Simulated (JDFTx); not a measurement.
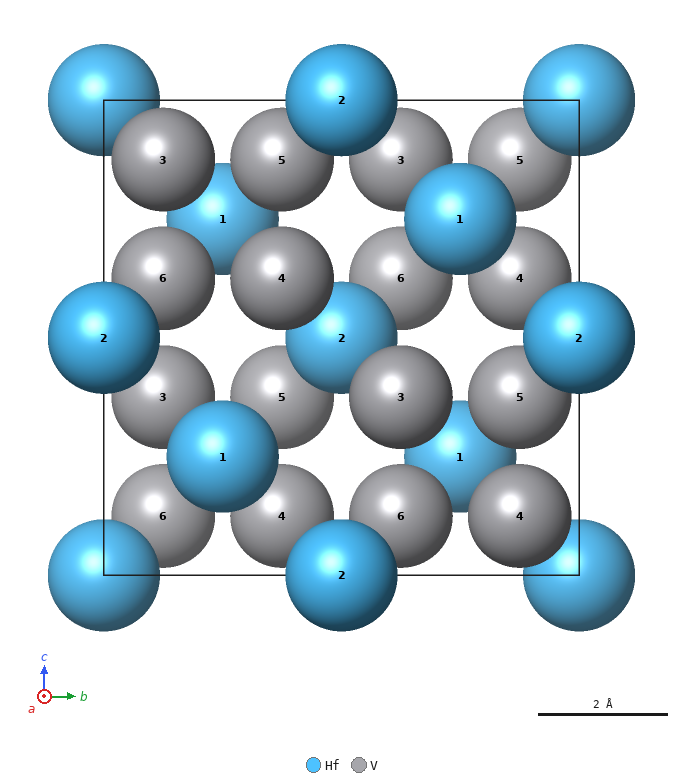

Fig. 1: The input geometry (spheres-only view of the cell 4 times as large as that of the calculation, set on its symmetry axes, along the a axis; atoms are numbered from 1 in the order of the input). An atom can appear more than once, as a periodic image.

# Run report: HfV$_{2}$, single-point calculation

HfV$_{2}$ (Fd-3m, 6 atoms in the cell), computed with Kohn-Sham DFT of a periodic cell, PBEsol, PseudoDojo-SR-PBEsol-0.4.1-standard, spin-polarised (JDFTx 1.7.0 (patched build)).

The structure derives from an entry of the Crystallography Open Database.

**Input file**
```
lattice \
    0.0000000000     7.0033250179     7.0033250179 \
    7.0033250179     0.0000000000     7.0033250179 \
    7.0033250179     7.0033250179     0.0000000000
coords-type Lattice
ion Hf     0.7500000000     0.7500000000     0.7500000000 1
ion Hf     0.5000000000     0.5000000000     0.5000000000 1
ion V      0.1250000000     0.6250000000     0.1250000000 1
ion V      0.1250000000     0.1250000000     0.6250000000 1
ion V      0.6250000000     0.1250000000     0.1250000000 1
ion V      0.1250000000     0.1250000000     0.1250000000 1

ion-species pseudo/Hf.upf
ion-species pseudo/V.upf
elec-cutoff 42 336
elec-ex-corr gga-PBEsol
kpoint-folding 6 6 6
elec-smearing Fermi 0.0018374661
elec-n-bands 53
spintype z-spin
initial-magnetic-moments V 2 2 2 2
elec-initial-magnetization 8 no
electronic-SCF nIterations 100 energyDiffThreshold 1e-09
electronic-minimize nIterations 30 energyDiffThreshold 1e-7
converge-empty-states yes
forces-output-coords Cartesian

dump-name run.$VAR
dump End Ecomponents EigStats BandEigs Kpoints Forces Stress
```

Machine: 1 thread of Intel Xeon @ 2.70GHz, 189 GiB of memory available, shared host.

Command:
```bash
jdftx -c 1 -i HfV2.in -o HfV2.out
```

**Log**
```
*************** JDFTx 1.7.0 (patched build) ***************

Input parsed successfully to the following command list (including defaults):
[... the input with its defaults ...]

---------- Setting up symmetries ----------

Found 48 point-group symmetries of the bravais lattice
Found 48 space-group symmetries with basis
Applied RMS atom displacement 0 bohrs to make symmetries exact.

---------- Initializing the Grid ----------
R =
[            0      7.00333      7.00333  ]
[      7.00333            0      7.00333  ]
[      7.00333      7.00333            0  ]
unit cell volume = 686.978
G =
[  -0.448586   0.448586   0.448586  ]
[   0.448586  -0.448586   0.448586  ]
[   0.448586   0.448586  -0.448586  ]
Minimum fftbox size, Smin = [  84  84  84  ]
Chosen fftbox size, S = [  84  84  84  ]

---------- Initializing tighter grid for wavefunction operations ----------
R =
[            0      7.00333      7.00333  ]
[      7.00333            0      7.00333  ]
[      7.00333      7.00333            0  ]
unit cell volume = 686.978
G =
[  -0.448586   0.448586   0.448586  ]
[   0.448586  -0.448586   0.448586  ]
[   0.448586   0.448586  -0.448586  ]
Minimum fftbox size, Smin = [  60  60  60  ]
Chosen fftbox size, S = [  60  60  60  ]

---------- Exchange Correlation functional ----------
Initalized PBEsol GGA exchange.
Initalized PBEsol GGA correlation.

---------- Setting up pseudopotentials ----------
Width of ionic core gaussian charges (only for fluid interactions / plotting) set to 0

Reading pseudopotential file 'pseudo/Hf.upf':
  'Hf' pseudopotential, 'PBESOL' functional
  Generated using ONCVPSP code by D. R. Hamann
  12 valence electrons, 4 orbitals, 8 projectors, 1001 radial grid points, with lMax = 3
    5S    l: 0   occupation:  2.0   eigenvalue: -2.463722
    5P    l: 1   occupation:  6.0   eigenvalue: -1.307898
    5D    l: 2   occupation:  2.0   eigenvalue: -0.099752
    6S    l: 0   occupation:  2.0   eigenvalue: -0.188562
  Core radius for overlap checks: 2.38 bohrs.

Reading pseudopotential file 'pseudo/V.upf':
  'V' pseudopotential, 'PBESOL' functional
  Generated using ONCVPSP code by D. R. Hamann
  13 valence electrons, 4 orbitals, 6 projectors, 1001 radial grid points, with lMax = 2
    3S    l: 0   occupation:  2.0   eigenvalue: -2.573726
    3P    l: 1   occupation:  6.0   eigenvalue: -1.615020
    3D    l: 2   occupation:  3.0   eigenvalue: -0.190507
    4S    l: 0   occupation:  2.0   eigenvalue: -0.173311
  Core radius for overlap checks: 1.61 bohrs.

Initialized 2 species with 6 total atoms.

Folded 1 k-points by 6x6x6 to 216 k-points.

---------- Setting up k-points, bands, fillings ----------
Reduced to 16 k-points under symmetry.
Computing the number of bands and number of electrons
Calculating initial fillings.
nElectrons:  76.000000   nBands: 53   nStates: 32

----- Setting up reduced wavefunction bases (one per k-point) -----
average nbasis = 8932.458 , ideal nbasis = 8931.220

---------- Setting up ewald sum ----------
Optimum gaussian width for ewald sums = 2.648590 bohr.
Real space sum over 1331 unit cells with max indices [  5  5  5  ]
Reciprocal space sum over 3375 terms with max indices [  7  7  7  ]

---------- Allocating electronic variables ----------
Initializing wave functions:  linear combination of atomic orbitals
Hf pseudo-atom occupations:   s ( 2 2 )  p ( 6 )  d ( 2 )
V (M=2) pseudo-atom majority spin occupations:   s ( 1 0 )  p ( 3 )  d ( 3.5 )
V (M=2) pseudo-atom minority spin occupations:   s ( 1 0 )  p ( 3 )  d ( 1.5 )
	FillingsUpdate:  mu: +2.490392229  nElectrons: 76.000000  magneticMoment: [ Abs: 0.47241  Tot: +0.46384 ]
LCAOMinimize: Iter:   0  F: -307.7224849251122123  |grad|_K:  5.612e-02  alpha:  1.000e+00
	FillingsUpdate:  mu: +0.133391550  nElectrons: 76.000000  magneticMoment: [ Abs: 0.26099  Tot: +0.25734 ]
LCAOMinimize: Iter:   1  F: -359.6849211911473958  |grad|_K:  1.101e-02  alpha:  5.502e-01  linmin:  2.419e-02  cgtest: -3.331e+00
LCAOMinimize: 	Bad step direction: g.d > 0.
[... 52 lines of inner loops ...]
LCAOMinimize: Iter:  19  F: -385.7164578783819593  |grad|_K:  2.974e-06  alpha:  2.110e-01  linmin: -4.621e-05  cgtest:  1.231e-03
	FillingsUpdate:  mu: +0.597679116  nElectrons: 76.000000  magneticMoment: [ Abs: 0.22066  Tot: -0.21606 ]
LCAOMinimize: Iter:  20  F: -385.7164581973976283  |grad|_K:  4.939e-07  alpha:  6.054e-01  linmin: -8.177e-05  cgtest:  7.145e-04
LCAOMinimize: Converged (|Delta F|<1.000000e-06 for 2 iters).

-------- Electronic minimization -----------
Will mix electronic density at each iteration.
	FillingsUpdate:  mu: +0.597679116  nElectrons: 76.000000  magneticMoment: [ Abs: 0.22066  Tot: -0.21606 ]
	FillingsUpdate:  mu: +0.565937394  nElectrons: 76.000000  magneticMoment: [ Abs: 0.22066  Tot: -0.21606 ]
SCF: Cycle:  0   F: -385.858348275937090   dF: -1.419e-01   |Residual|: 4.108e-01   |deigs|: 1.327e-02
	FillingsUpdate:  mu: +0.534905695  nElectrons: 76.000000  magneticMoment: [ Abs: 0.23778  Tot: -0.23414 ]
SCF: Cycle:  1   F: -385.711048346642258   dF: +1.473e-01   |Residual|: 2.357e-01   |deigs|: 5.836e-02
	FillingsUpdate:  mu: +0.545881590  nElectrons: 76.000000  magneticMoment: [ Abs: 0.21932  Tot: -0.21928 ]
SCF: Cycle:  2   F: -385.998274533582332   dF: -2.872e-01   |Residual|: 1.468e-01   |deigs|: 2.975e-02
	FillingsUpdate:  mu: +0.536904862  nElectrons: 76.000000  magneticMoment: [ Abs: 0.25837  Tot: -0.25831 ]
SCF: Cycle:  3   F: -386.043593750675996   dF: -4.532e-02   |Residual|: 3.359e-02   |deigs|: 1.670e-02
	FillingsUpdate:  mu: +0.538108179  nElectrons: 76.000000  magneticMoment: [ Abs: 0.28357  Tot: -0.28357 ]
SCF: Cycle:  4   F: -386.045157877017118   dF: -1.564e-03   |Residual|: 9.146e-03   |deigs|: 2.489e-03
	FillingsUpdate:  mu: +0.538030586  nElectrons: 76.000000  magneticMoment: [ Abs: 0.32462  Tot: -0.32456 ]
SCF: Cycle:  5   F: -386.045199865634004   dF: -4.199e-05   |Residual|: 2.909e-03   |deigs|: 2.144e-04
	FillingsUpdate:  mu: +0.537917935  nElectrons: 76.000000  magneticMoment: [ Abs: 0.34902  Tot: -0.34902 ]
SCF: Cycle:  6   F: -386.045219932983628   dF: -2.007e-05   |Residual|: 2.078e-03   |deigs|: 3.719e-04
	FillingsUpdate:  mu: +0.537922390  nElectrons: 76.000000  magneticMoment: [ Abs: 0.37398  Tot: -0.37398 ]
SCF: Cycle:  7   F: -386.045229360226188   dF: -9.427e-06   |Residual|: 2.017e-03   |deigs|: 7.062e-05
	FillingsUpdate:  mu: +0.537915243  nElectrons: 76.000000  magneticMoment: [ Abs: 0.36137  Tot: -0.36136 ]
SCF: Cycle:  8   F: -386.045230844902619   dF: -1.485e-06   |Residual|: 2.029e-03   |deigs|: 3.062e-05
	FillingsUpdate:  mu: +0.538052845  nElectrons: 76.000000  magneticMoment: [ Abs: 0.21256  Tot: -0.21256 ]
SCF: Cycle:  9   F: -386.045201432830083   dF: +2.941e-05   |Residual|: 2.850e-03   |deigs|: 6.103e-04
	FillingsUpdate:  mu: +0.537995216  nElectrons: 76.000000  magneticMoment: [ Abs: 0.03509  Tot: +0.03509 ]
SCF: Cycle: 10   F: -386.045211615339554   dF: -1.018e-05   |Residual|: 1.808e-03   |deigs|: 6.236e-04
	FillingsUpdate:  mu: +0.537929645  nElectrons: 76.000000  magneticMoment: [ Abs: 0.01878  Tot: +0.01872 ]
SCF: Cycle: 11   F: -386.045215957772029   dF: -4.342e-06   |Residual|: 6.533e-04   |deigs|: 1.399e-04
	FillingsUpdate:  mu: +0.537907585  nElectrons: 76.000000  magneticMoment: [ Abs: 0.01554  Tot: +0.00373 ]
SCF: Cycle: 12   F: -386.045217047142671   dF: -1.089e-06   |Residual|: 2.433e-04   |deigs|: 5.328e-05
	FillingsUpdate:  mu: +0.537903859  nElectrons: 76.000000  magneticMoment: [ Abs: 0.01168  Tot: +0.01033 ]
SCF: Cycle: 13   F: -386.045217590288701   dF: -5.431e-07   |Residual|: 1.384e-04   |deigs|: 2.083e-05
	FillingsUpdate:  mu: +0.537899255  nElectrons: 76.000000  magneticMoment: [ Abs: 0.00784  Tot: +0.00239 ]
SCF: Cycle: 14   F: -386.045217996708629   dF: -4.064e-07   |Residual|: 8.431e-05   |deigs|: 1.837e-05
	FillingsUpdate:  mu: +0.537903293  nElectrons: 76.000000  magneticMoment: [ Abs: 0.00667  Tot: +0.00655 ]
SCF: Cycle: 15   F: -386.045218233744549   dF: -2.370e-07   |Residual|: 5.552e-05   |deigs|: 1.528e-05
	FillingsUpdate:  mu: +0.537904943  nElectrons: 76.000000  magneticMoment: [ Abs: 0.00427  Tot: +0.00398 ]
SCF: Cycle: 16   F: -386.045218401759371   dF: -1.680e-07   |Residual|: 2.833e-05   |deigs|: 8.609e-06
	FillingsUpdate:  mu: +0.537905645  nElectrons: 76.000000  magneticMoment: [ Abs: 0.00360  Tot: +0.00360 ]
SCF: Cycle: 17   F: -386.045218499272437   dF: -9.751e-08   |Residual|: 1.415e-05   |deigs|: 7.841e-06
	FillingsUpdate:  mu: +0.537905159  nElectrons: 76.000000  magneticMoment: [ Abs: 0.00411  Tot: +0.00411 ]
SCF: Cycle: 18   F: -386.045218563698654   dF: -6.443e-08   |Residual|: 2.013e-05   |deigs|: 7.045e-06
	FillingsUpdate:  mu: +0.537904937  nElectrons: 76.000000  magneticMoment: [ Abs: 0.00330  Tot: +0.00330 ]
SCF: Cycle: 19   F: -386.045218599019336   dF: -3.532e-08   |Residual|: 1.600e-05   |deigs|: 6.490e-06
	FillingsUpdate:  mu: +0.537905067  nElectrons: 76.000000  magneticMoment: [ Abs: 0.00263  Tot: +0.00263 ]
SCF: Cycle: 20   F: -386.045218623629921   dF: -2.461e-08   |Residual|: 1.959e-05   |deigs|: 5.246e-06
	FillingsUpdate:  mu: +0.537905122  nElectrons: 76.000000  magneticMoment: [ Abs: 0.00242  Tot: +0.00242 ]
SCF: Cycle: 21   F: -386.045218635857736   dF: -1.223e-08   |Residual|: 2.464e-05   |deigs|: 4.085e-06
	FillingsUpdate:  mu: +0.537905087  nElectrons: 76.000000  magneticMoment: [ Abs: 0.00312  Tot: +0.00312 ]
SCF: Cycle: 22   F: -386.045218642968337   dF: -7.111e-09   |Residual|: 4.873e-05   |deigs|: 6.051e-06
	FillingsUpdate:  mu: +0.537905050  nElectrons: 76.000000  magneticMoment: [ Abs: 0.00213  Tot: +0.00213 ]
SCF: Cycle: 23   F: -386.045218646691978   dF: -3.724e-09   |Residual|: 3.186e-05   |deigs|: 6.055e-06
	FillingsUpdate:  mu: +0.537905117  nElectrons: 76.000000  magneticMoment: [ Abs: 0.00113  Tot: +0.00112 ]
SCF: Cycle: 24   F: -386.045218649017329   dF: -2.325e-09   |Residual|: 1.427e-05   |deigs|: 4.909e-06
	FillingsUpdate:  mu: +0.537905058  nElectrons: 76.000000  magneticMoment: [ Abs: 0.00097  Tot: +0.00096 ]
SCF: Cycle: 25   F: -386.045218650587344   dF: -1.570e-09   |Residual|: 1.385e-05   |deigs|: 7.790e-06
	FillingsUpdate:  mu: +0.537905068  nElectrons: 76.000000  magneticMoment: [ Abs: 0.00071  Tot: +0.00071 ]
SCF: Cycle: 26   F: -386.045218651451819   dF: -8.645e-10   |Residual|: 9.455e-06   |deigs|: 7.653e-06
	FillingsUpdate:  mu: +0.537905057  nElectrons: 76.000000  magneticMoment: [ Abs: 0.00034  Tot: +0.00033 ]
SCF: Cycle: 27   F: -386.045218651968639   dF: -5.168e-10   |Residual|: 2.385e-06   |deigs|: 3.925e-06
SCF: Converged (|Delta E|<1.000000e-09 for 2 iters).

Setting wave functions to eigenvectors of Hamiltonian
Converging empty states (this may take a while):
EmptyStates: None of the convergence criteria satisfied.
|deigs|: 4.711e-04

# Stress tensor in Cartesian coordinates [Eh/a0^3]:
[  0.000348524            0            0  ]
[            0  0.000348524            0  ]
[            0            0  0.000348524  ]

# Ionic positions in lattice coordinates:
ion Hf   0.750000000000000   0.750000000000000   0.750000000000000 1
ion Hf   0.500000000000000   0.500000000000000   0.500000000000000 1
ion V   0.125000000000000   0.625000000000000   0.125000000000000 1
ion V   0.125000000000000   0.125000000000000   0.625000000000000 1
ion V   0.625000000000000   0.125000000000000   0.125000000000000 1
ion V   0.125000000000000   0.125000000000000   0.125000000000000 1

# Forces in Cartesian coordinates:
force Hf   0.000000000000000  -0.000000000000000   0.000000000000000 1
force Hf  -0.000000000000000  -0.000000000000000   0.000000000000000 1
force V  -0.000000000000000   0.000000000000000   0.000000000000000 1
force V   0.000000000000000  -0.000000000000000   0.000000000000000 1
force V  -0.000000000000000   0.000000000000000  -0.000000000000000 1
force V  -0.000000000000000   0.000000000000000  -0.000000000000000 1

# Energy components:
   Eewald =     -282.4896070874718248
       EH =       81.7461268920707624
     Eloc =     -290.8495119067516725
      Enl =        7.2006272965395404
      Exc =      -73.5415459369080509
 Exc_core =       21.5939379562783564
       KE =      150.2997783161167717
-------------------------------------
     Etot =     -386.0401944701260391
       TS =        0.0050241818425758
-------------------------------------
        F =     -386.0452186519686393

IonicMinimize: Iter:   0  F: -386.045218651968639  |grad|_K:  6.289e-37
IonicMinimize: Converged (|grad|_K<1.000000e-04).

#--- Lowdin population analysis ---
# oxidation-state Hf -0.051 -0.051
# magnetic-moments Hf +0.000 +0.000
# oxidation-state V +0.182 +0.182 +0.182 +0.182
# magnetic-moments V +0.000 +0.000 +0.000 +0.000

Dumping 'run.eigStats' ...
	eMin: -1.787674 at state 0 ( [ +0.000000 +0.000000 +0.000000 ] spin 1 )
	HOMO: +0.537905 at state 30 ( [ +0.166667 +0.333333 -0.333333 ] spin -1 )
	mu  : +0.537905
	LUMO: +0.538170 at state 3 ( [ +0.000000 +0.000000 +0.500000 ] spin 1 )
	eMax: +0.716134 at state 28 ( [ +0.000000 +0.500000 +0.500000 ] spin -1 )
	HOMO-LUMO gap: +0.000265
	Optical gap  : +0.001984 at state 3 ( [ +0.000000 +0.000000 +0.500000 ] spin 1 )
WARNING: the last solve of the electrons (or of bands or displaced states from it) ended unconverged.
Done!
```

**Summary**

- outcome: converged
- space group (tolerance 0.01 Å): Fd-3m (227)
- electrons treated: 76
- free energy: −10504.8256 eV
- Fermi energy: 14.637 eV
- gap on the k-point mesh: none (metallic)
- net moment of the cell: 0.00 μB
- integrated absolute moment: 0.00 μB
- pressure: −10.25 GPa
- largest force (length of the vector): under 0.001 eV/Å
- wall time: 27 min
- peak memory: 1 GiB

Notes on the run: WARNING: the last solve of the electrons (or of bands or displaced states from it) ended unconverged. Spin–orbit coupling is left out, which matters for Hf. The cell is under a tension of 10.3 GPa at this level, so it is not at its equilibrium volume.
